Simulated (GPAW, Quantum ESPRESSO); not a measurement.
**Near-edge structure at the Zn K edge of ZnO (zincite, P6_3mc)**

Aim: the Zn K edge of ZnO (zincite, P6_3mc) by two routes, a Lanczos recursion (XSpectra) and a sum over empty bands (GPAW), to see which features are robust.

Method: core-hole supercells, plane-wave PAW LDA (first program; GPAW 26.7.0 follows as the second), in Quantum ESPRESSO 7.5.

An experiment to compare with: “Ultrafast dynamic Coulomb screening of X-ray core excitons in photoexcited semiconductors” (2024, arxiv:2412.01945). Picosecond X-ray transient absorption at the Zn K- and L3-edges of photoexcited ZnO thin films was measured as a function of laser fluence, with thermal contributions subtracted. The spectral changes were compared with many-body calculations to show that photoexcited carriers screen the core excitons. It reports Zn K-edge features by X-ray absorption spectroscopy in fluorescence mode on (0001)-oriented 283 nm film grown by pulsed laser deposition on c-sapphire, p-polarised beam at 45 deg incidence; the values are set beside the results at the end.

### Step 1. The structure

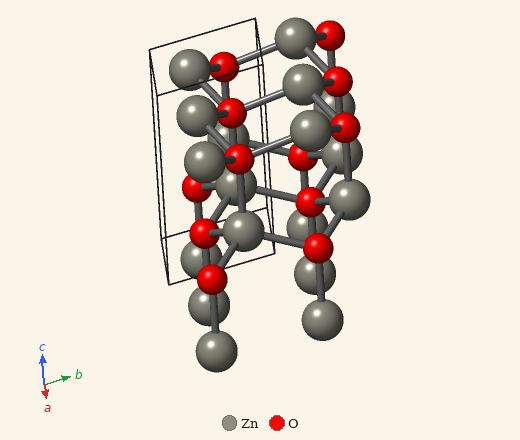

The starting structure, seen slightly off an axis (zinc grey, oxygen red). 3×2×1 cells are drawn. Some periodic images of atoms are drawn too.

Structure file:

```cif
data_structure
_symmetry_space_group_name_H-M 'P 1'
_symmetry_Int_Tables_number 1
_cell_length_a 3.2493
_cell_length_b 3.2493
_cell_length_c 5.2057
_cell_angle_alpha 90.000
_cell_angle_beta 90.000
_cell_angle_gamma 120.000
_cell_volume 47.60
loop_
_atom_site_label
_atom_site_type_symbol
_atom_site_fract_x
_atom_site_fract_y
_atom_site_fract_z
_atom_site_occupancy
Zn1 Zn 0.66667 0.33333 0.00000 1
Zn2 Zn 0.33333 0.66667 0.50000 1
O3 O 0.33333 0.66667 0.87901 1
O4 O 0.66667 0.33333 0.37901 1
```

### Step 2. Ground state of the crystal (Quantum ESPRESSO)

A plain self-consistent run shows whether there is a gap, which decides the set-up of the core-hole run.

The PAW data sets are made with ld1.x, with reconstruction data.

scf.in reads:

```
&control
   calculation='scf', prefix='x', pseudo_dir='../pp', outdir='tmp', tprnfor=.true.
/
&system
   ibrav=0, nat=4, ntyp=3, nbnd=22
   ecutwfc=62, ecutrho=410
   occupations='smearing', smearing='mv', degauss=0.015
/
&electrons
   conv_thr=4.0e-08, electron_maxstep=120
   mixing_beta=0.5
/
ATOMIC_SPECIES
Zn3 1.0 Zn.lda-dn-kjpaw.UPF
Zn 1.0 Zn.lda-dn-kjpaw.UPF
O 1.0 O.lda-n-kjpaw.UPF
CELL_PARAMETERS angstrom
  3.24930800 0.00000000 0.00000000
  -1.62465400 2.81398327 0.00000000
  0.00000000 0.00000000 5.20570900
ATOMIC_POSITIONS crystal
Zn3  0.66666667 0.33333333 0.00000000
Zn   0.33333333 0.66666667 0.50000000
O    0.33333333 0.66666667 0.87901000
O    0.66666667 0.33333333 0.37901000
K_POINTS automatic
9 9 5 0 0 0
```

The run is started by

```sh
> OMP_NUM_THREADS=1 mpirun --oversubscribe --bind-to none -np 4 pw.x -nk 4 -in scf.in > scf.out
```

The log of the run:

```text
     [... banner and references ...]
using ibrav=0 with symmetry is DISCOURAGED, use correct ibrav instead

     G-vector sticks info
     --------------------

     Using Slab Decomposition

     bravais-lattice index     =            0
     lattice parameter (alat)  =       6.1403  a.u.
     unit-cell volume          =     321.2099 (a.u.)^3
     number of atoms/cell      =            4
     number of atomic types    =            3
     number of electrons       =        36.00
     number of Kohn-Sham states=           22
     kinetic-energy cutoff     =      62.0000  Ry
     charge density cutoff     =     410.0000  Ry
     scf convergence threshold =      4.0E-08
     mixing beta               =       0.5000
     number of iterations used =            8  plain     mixing
     Exchange-correlation= SLA  PZ   NOGX NOGC
                           (   1   1   0   0   0   0   0)

     celldm(1)=   6.140302  celldm(2)=   0.000000  celldm(3)=   0.000000
     celldm(4)=   0.000000  celldm(5)=   0.000000  celldm(6)=   0.000000

     crystal axes: (cart. coord. in units of alat)
               a(1) = (   1.000000   0.000000   0.000000 )
               a(2) = (  -0.500000   0.866025   0.000000 )
               a(3) = (   0.000000   0.000000   1.602098 )

     reciprocal axes: (cart. coord. in units 2 pi/alat)
               b(1) = (  1.000000  0.577350 -0.000000 )
               b(2) = (  0.000000  1.154701  0.000000 )
               b(3) = (  0.000000 -0.000000  0.624182 )

     PseudoPot. #1 for Zn:     Pseudo is Projector augmented-wave + core cor, Zval = 12.0

     PseudoPot. #2 for Zn:     Pseudo is Projector augmented-wave + core cor, Zval = 12.0

     ../pp/O.lda-n-kjpaw.UPF
     Pseudo is Projector augmented-wave + core cor, Zval =  6.0
     Shape of augmentation charge: PSQ
     Using radial grid of 1095 points,  4 beta functions with:
                l(1) =   0
                l(2) =   0
                l(3) =   1
                l(4) =   1
     Q(r) pseudized with 0 coefficients

     atomic species   valence    mass     pseudopotential
     Zn3              12.00     1.00000     Zn( 1.00)
     Zn               12.00     1.00000     Zn( 1.00)
     O                 6.00     1.00000     O ( 1.00)

      6 Sym. Ops. (no inversion) found

   Cartesian axes

     site n.     atom                  positions (alat units)
         1        Zn3    tau(   1) = (   0.5000000   0.2886751   0.0000000  )
         2        Zn     tau(   2) = (  -0.0000000   0.5773503   0.8010489  )
         3        O      tau(   3) = (  -0.0000000   0.5773503   1.4082599  )
         4        O      tau(   4) = (   0.5000000   0.2886751   0.6072111  )

     number of k points=    50  Marzari-Vanderbilt smearing, width (Ry)=  0.0150
                       cart. coord. in units 2pi/alat
        k(    1) = (   0.0000000   0.0000000   0.0000000), wk =   0.0049383
        k(    2) = (   0.0000000   0.0000000   0.1248363), wk =   0.0098765
        k(    3) = (   0.0000000   0.0000000   0.2496727), wk =   0.0098765
        k(    4) = (   0.0000000   0.1283001   0.0000000), wk =   0.0296296
        k(    5) = (   0.0000000   0.1283001   0.1248363), wk =   0.0296296
[...]
k(   48) = (  -0.1111111  -0.4490502   0.2496727), wk =   0.0592593
        k(   49) = (  -0.2222222  -0.5132002   0.1248363), wk =   0.0592593
        k(   50) = (  -0.2222222  -0.5132002   0.2496727), wk =   0.0592593

     Dense  grid:    45063 G-vectors     FFT dimensions: (  40,  40,  64)

     Smooth grid:    21229 G-vectors     FFT dimensions: (  32,  32,  50)

     Initial potential from superposition of free atoms

     starting charge      35.9947, renormalised to      36.0000
     Starting wfcs are   26 randomized atomic wfcs
     Checking if some PAW data can be deallocated...

     per-process dynamical memory:    69.2 Mb

     Self-consistent Calculation

[...]
total energy              =    -558.36998132 Ry
     estimated scf accuracy    <       0.00000306 Ry

     iteration # 10     ecut=    62.00 Ry     beta= 0.50
     Davidson diagonalization with overlap
     ethr =  8.50E-09,  avg # of iterations =  3.4

     End of self-consistent calculation

          k = 0.0000 0.0000 0.0000 (  2683 PWs)   bands (ev):

   -10.9972 -10.2198   1.0845   1.0845   1.1206   1.1232   1.2809   1.2809
     2.2612   2.2612   2.4811   2.4811   2.7569   6.0107   6.0107   6.7592
     6.8321   6.8321   7.5401  11.8855  14.9358  19.4726

          k = 0.0000 0.0000 0.1248 (  2665 PWs)   bands (ev):

   -10.9270 -10.2982   0.9703   1.0469   1.0942   1.0942   1.2521   1.2521
     2.2901   2.2901   2.4690   2.4690   3.1925   6.0273   6.0907   6.0907
     6.7556   6.7556   8.3936  11.5722  15.2193  19.4833

          k = 0.0000 0.0000 0.2497 (  2634 PWs)   bands (ev):

   -10.7393 -10.4992   0.8388   0.8976   1.1282   1.1282   1.1879   1.1879
[...]
6.5529   6.5529   9.6040  10.7396  16.0839  17.5549

          k = 0.0000 0.1283 0.0000 (  2657 PWs)   bands (ev):

[...]
6.6750   6.7445   8.4128  12.3892  14.9271  18.2954

          k = 0.0000 0.1283 0.1248 (  2656 PWs)   bands (ev):

[...]
6.5691   6.6608   8.9222  12.0256  15.2176  18.3501

[...]
k = 0.3333 0.5774 0.0000 (  2616 PWs)   bands (ev):

[...]
k = 0.3333 0.5774 0.1248 (  2643 PWs)   bands (ev):

[...]
k = 0.3333 0.5774 0.2497 (  2655 PWs)   bands (ev):

[...]
k = 0.0000-0.1283 0.1248 (  2656 PWs)   bands (ev):

[...]
k = 0.0000-0.1283 0.2497 (  2652 PWs)   bands (ev):

[...]
k = 0.0000-0.2566 0.1248 (  2649 PWs)   bands (ev):

[...]
k = 0.0000-0.2566 0.2497 (  2637 PWs)   bands (ev):

[...]
k = 0.0000-0.3849 0.1248 (  2641 PWs)   bands (ev):

[...]
k = 0.0000-0.3849 0.2497 (  2646 PWs)   bands (ev):

[...]
k = 0.0000-0.5132 0.1248 (  2651 PWs)   bands (ev):

[...]
k = 0.0000-0.5132 0.2497 (  2651 PWs)   bands (ev):

[...]
k =-0.1111-0.3208 0.1248 (  2645 PWs)   bands (ev):

[...]
k =-0.1111-0.3208 0.2497 (  2644 PWs)   bands (ev):

[...]
k =-0.1111-0.4491 0.1248 (  2652 PWs)   bands (ev):

[...]
k =-0.1111-0.4491 0.2497 (  2646 PWs)   bands (ev):

[...]
5.4060   5.7475  12.2017  12.9157  15.2483  15.3709

          k =-0.2222-0.5132 0.1248 (  2639 PWs)   bands (ev):

[...]
2.2602   2.3712   2.5601   2.6996   2.9938   3.4293   3.6987   4.6867
     5.1961   5.5461  13.1769  14.1709  14.8061  15.2418

          k =-0.2222-0.5132 0.2497 (  2652 PWs)   bands (ev):

   -10.1396 -10.0863   0.8849   0.9268   1.3179   1.4450   1.7253   1.7323
     2.3357   2.3742   2.6427   2.7360   3.0827   3.2698   4.1765   4.7135
     5.3545   5.6683  13.2992  13.7458  15.0724  15.3569

     the Fermi energy is     7.3613 ev

     WARNING: integrated charge=    36.00039985, expected=    36.00000000

!    total energy              =    -558.36997805 Ry
     total all-electron energy =     -7472.913387 Ry
     estimated scf accuracy    <       0.00000004 Ry
     smearing contrib. (-TS)   =       0.00000440 Ry
     internal energy E=F+TS    =    -558.36998246 Ry

     The total energy is F=E-TS. E is the sum of the following terms:
     one-electron contribution =    -150.61831849 Ry
     hartree contribution      =     116.58238434 Ry
     xc contribution           =    -107.61059451 Ry
     ewald contribution        =    -217.74669760 Ry
     one-center paw contrib.   =    -198.97675621 Ry

     convergence has been achieved in  10 iterations

     Forces acting on atoms (cartesian axes, Ry/au):

     atom    1 type  1   force =     0.00000000   -0.00000000   -0.00203680
     atom    2 type  2   force =     0.00000000   -0.00000000   -0.00206469
     atom    3 type  3   force =     0.00000000    0.00000000    0.00203668
     atom    4 type  3   force =     0.00000000    0.00000000    0.00206481

     Total force =     0.004102     Total SCF correction =     0.000059

     XML data file, charge density, pseudopotentials, collected wavefunctions

=------------------------------------------------------------------------------=
   JOB DONE.
=------------------------------------------------------------------------------=
```

Run time: 15 s. Hardware: 4 MPI ranks of Intel Xeon 6975P-C (Granite Rapids), shared host; peak memory 0.12 GiB.

Absorbing atoms carry a label of their own (element plus a letter or digit), as the spectrum program needs them as separate species.

The mesh shows a gap of 0.71 eV, so the hole is first treated in a charged cell, without the excited electron.

### Step 3. Spectrum without a core hole, Zn atom 1 (Quantum ESPRESSO)

Without a hole the spectrum is the empty density of states of the right symmetry on the absorber, weighted by matrix elements. It needs only the small cell and serves as the baseline.

The absorber has 4 O at 1.97 Å (tetrahedral, site symmetry 3m).

xspectra.in reads:

```
&input_xspectra
   calculation='xanes_dipole', edge='K'
   prefix='x', outdir='tmp', xiabs=1, xe0=7.1861
   xonly_plot=.false., x_save_file='xanes.sav'
   xniter=3000, xcheck_conv=20, xerror=0.005
   xcoordcrys=.false., xepsilon(1)=1, xepsilon(2)=0, xepsilon(3)=0
/
&plot
   xnepoint=413, xemin=-10, xemax=45, terminator=.true., cut_occ_states=.true.
   xgamma=0.4
/
&pseudos
   filecore='../Zn.wfc'
/
&cut_occ
   cut_desmooth=0.1, cut_stepl=0.05, cut_stepu=0.05, cut_ierror=1e-5
/
6 6 4 0 0 0
```

The run is started by

```sh
> OMP_NUM_THREADS=1 mpirun --oversubscribe --bind-to none -np 4 xspectra.x -nk 4 -in xspectra.in > xspectra.out
```

The log of the run:

```text
     [... banner and references ...]
Reading input_file

     calculation: xanes_dipole

     xepsilon  [cartesian coordinates]:   1.000000   0.000000   0.000000

     xonly_plot: FALSE
        => complete calculation: Lanczos + spectrum plot

     filecore (core-wavefunction file): ../Zn.wfc

     main plot parameters:
        cut_occ_states: TRUE
        gamma_mode:  constant
        -> using xgamma [eV]:  0.40
        xemin [eV]: -10.00
        xemax [eV]:  45.00
        xnepoint:  413
        xe0 [eV]:   7.186100 (energy zero read in input file)

[...]
Results of STEP 1 successfully written in x_save_file
     x_save_file name:
     ->  xanes.sav
     x_save_file version:  2

     ... End STEP 1 ...

     ... Begin STEP 2 ...

     The spectrum is calculated using the following parameters:
        xe0 [eV]:    7.1861
        the occupied states are elimintate from the spectrum
        xemin [eV]: -10.00
        xemax [eV]:  45.00
        xnepoint:  413
        constant broadening parameter [eV]:    0.400
        Core level energy [eV]:  -9659.
         (from electron binding energy of neutral atoms in X-ray data booklet)

     Cross-section successfully written in xanes.dat

     ... End STEP 2 ...

                                END JOB XSpectra
```

Run time: 31 s. Hardware: 4 MPI ranks; peak memory 0.1 GiB; 2 min of CPU time.

The core hole lives too briefly for so narrow a line (tabulated full width 1.7 eV). The run keeps xgamma small, and the tables are broadened afterwards: Lorentzian half width 0.83 eV up to 4 eV, rising linearly to 1.75 eV at 25 eV (not a setting of the program: the run's 0.4 eV curve was folded afterwards with a further Lorentzian).

The Zn K spectrum, Zn atom 1, no core hole (energy from the lowest empty level; intensity scaled to a mean of 1 over the first 20 eV; folded afterwards to Lorentzian half width 0.83 eV up to 4 eV, rising linearly to 1.75 eV at 25 eV; the points at xe0, where the cut of filled states can leave a spike, are interpolated; polarised curves are means over the symmetry-equivalent atoms):

```
E (eV)  isotropic  ε ⊥ c  ε ∥ c
  -2.0       0.06   0.06   0.06
  -0.5       0.08   0.08   0.08
   1.0       0.11   0.11   0.11
   2.5       0.17   0.17   0.17
   4.0       0.32   0.32   0.32
   5.5       0.51   0.52   0.49
   7.0       0.70   0.68   0.73
   8.5       0.91   0.80   1.11
  10.0       1.35   1.25   1.54
  11.5       1.80   1.97   1.47
  13.0       2.06   2.37   1.46
  14.5       1.67   1.61   1.80
  16.0       1.27   1.18   1.45
  17.5       1.11   1.04   1.24
  19.0       1.12   1.06   1.25
  20.5       1.32   1.22   1.51
  22.0       1.42   1.37   1.53
  23.5       1.35   1.39   1.28
  25.0       1.42   1.53   1.20
  26.5       1.36   1.44   1.19
  28.0       1.30   1.31   1.30
  29.5       1.25   1.21   1.33
  31.0       1.23   1.24   1.21
```

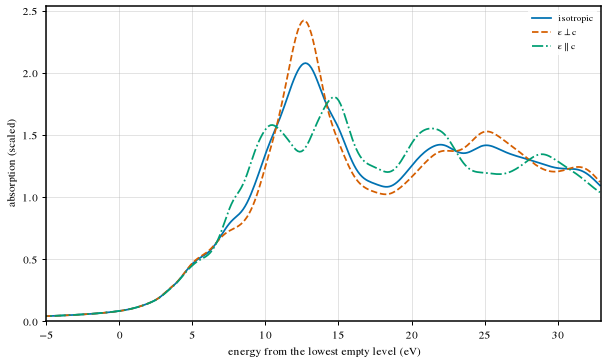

The Zn K edge, Zn atom 1, no core hole: main maxima at 12.7, 22.0 and 25.2 eV.

Main maxima below 30 eV (height): 12.7 eV (2.08), 22.0 eV (1.42) and 25.2 eV (1.42). A K edge sees empty p states on the absorber.

### Step 4. Reference energy of the supercell (Quantum ESPRESSO)

The photon energy needs a difference of total energies, so the cell and mesh of the coming hole run are first run without a hole.

scf.in reads:

```
&control
   calculation='scf', prefix='x', pseudo_dir='../pp', outdir='tmp', tprnfor=.true.
/
&system
   ibrav=0, nat=12, ntyp=2, nbnd=58
   ecutwfc=62, ecutrho=410
   occupations='fixed'
/
&electrons
   conv_thr=1.2e-07, electron_maxstep=120
   mixing_beta=0.5
/
ATOMIC_SPECIES
Zn 1.0 Zn.lda-dn-kjpaw.UPF
O 1.0 O.lda-n-kjpaw.UPF
CELL_PARAMETERS angstrom
  0.00000000 -5.62796655 0.00000000
  4.87396200 -2.81398327 0.00000000
  -1.62465400 2.81398327 5.20570900
ATOMIC_POSITIONS crystal
Zn   0.66666667 0.33333333 0.00000000
Zn   0.00000000 0.66666667 0.00000000
Zn   0.33333333 0.00000000 0.00000000
Zn   0.83333333 0.16666667 0.50000000
Zn   0.16666667 0.50000000 0.50000000
Zn   0.50000000 0.83333333 0.50000000
O    0.95967000 0.29300333 0.87901000
O    0.29300333 0.62633667 0.87901000
O    0.62633667 0.95967000 0.87901000
O    0.79300333 0.45967000 0.37901000
O    0.12633667 0.79300333 0.37901000
O    0.45967000 0.12633667 0.37901000
K_POINTS automatic
4 4 4 0 0 0
```

The run is started by

```sh
> OMP_NUM_THREADS=1 mpirun --oversubscribe --bind-to none -np 4 pw.x -nk 4 -in scf.in > scf.out
```

The log of the run:

```text
     [... banner and references ...]
[banner, memory and clock lines left out]
Found identity + (  0.3333  0.3333  0.0000) symmetry
     This is a supercell, fractional translations are disabled
     using ibrav=0 with symmetry is DISCOURAGED, use correct ibrav instead

     G-vector sticks info

     bravais-lattice index     =            0
     lattice parameter (alat)  =      10.6353  a.u.
     unit-cell volume          =     963.6296 (a.u.)^3
     number of atoms/cell      =           12
[...]
Forces acting on atoms (cartesian axes, Ry/au):

     atom    1 type  1   force =    -0.00000074   -0.00000212   -0.00205576
     atom    2 type  1   force =     0.00000220    0.00000042   -0.00205576
     atom    3 type  1   force =    -0.00000146    0.00000170   -0.00205576
[...]
atom   11 type  2   force =     0.00000020    0.00000008    0.00204594
     atom   12 type  2   force =    -0.00000017    0.00000013    0.00204594

     Total force =     0.007099     Total SCF correction =     0.000050

     XML data file, charge density, pseudopotentials, collected wavefunctions
[key lines of the parts left out:]
!    total energy              =   -1675.11039708 Ry
convergence has been achieved in  15 iterations
```

The job ended after 86 s (4 MPI ranks; peak memory 0.3 GiB; 5.7 min of CPU time).

Reference energy: -305022.505 eV with the cores included.

(Part 1 of 6 ends here.)

[Banner, clock and machine lines of the logs are left out without a mark of their own.]

[Logs are printed without paths, hosts, clocks, repeated set-up lines and the standing remarks that a program may print on its own settings, such as how far it seeks lower states.]

[Hosts, paths, dates, database ids (printed as entryN), source tags and the programs' standing remarks are cut or masked in the printed files.]

[Lists of maxima count a maximum above −3 eV only where it reaches 4 % of the highest in the window and stands out from its surroundings by 2 % of it (1.5 % where it reaches 55 %); shoulders and weaker maxima are passed over, and of the rest the first, up to two pre-edge ones and the few strongest are named.]
